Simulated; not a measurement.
# Bands of TiBr₂ along high-symmetry lines

A single layer of TiBr₂ with a hexagonal cell, 3.4 Å from its lowest to its highest nuclei, a = 3.506 Å in the plane. The plot shows bands calculated with the PBE functional (a plane-wave cutoff of 420 eV and 9 × 9 × 1 k-points). Zero is the Fermi level.

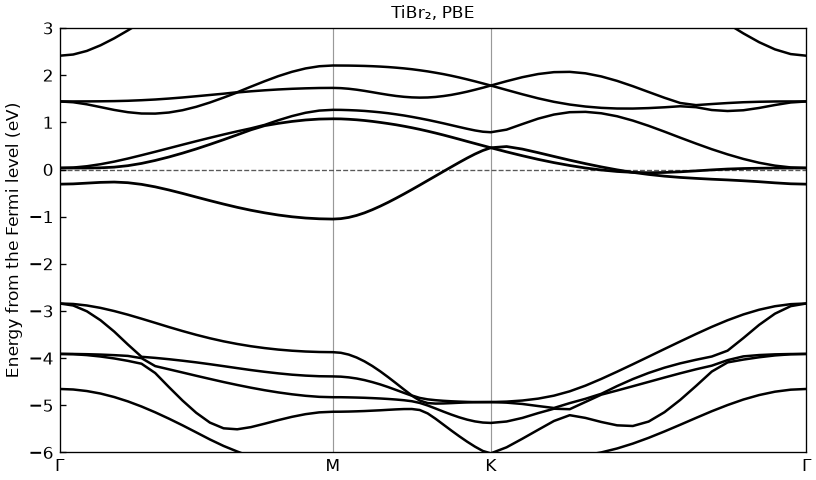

Two bands cross the Fermi level on these lines, so there is no gap. The lowest of them runs from −1.05 eV at M to 0.46 eV at K. Another, higher up, runs from −0.07 eV between K and Γ (about 50 % of the way from K) to 1.07 eV at M. Spin–orbit coupling isn't included.

The run (SCF and bands, PBE, TiBr2, 3 atoms, k-mesh 9×9×1, cutoff 420 eV) took 0.86 s on 4 threads of AMD EPYC 9R45 (Zen 5), shared host.
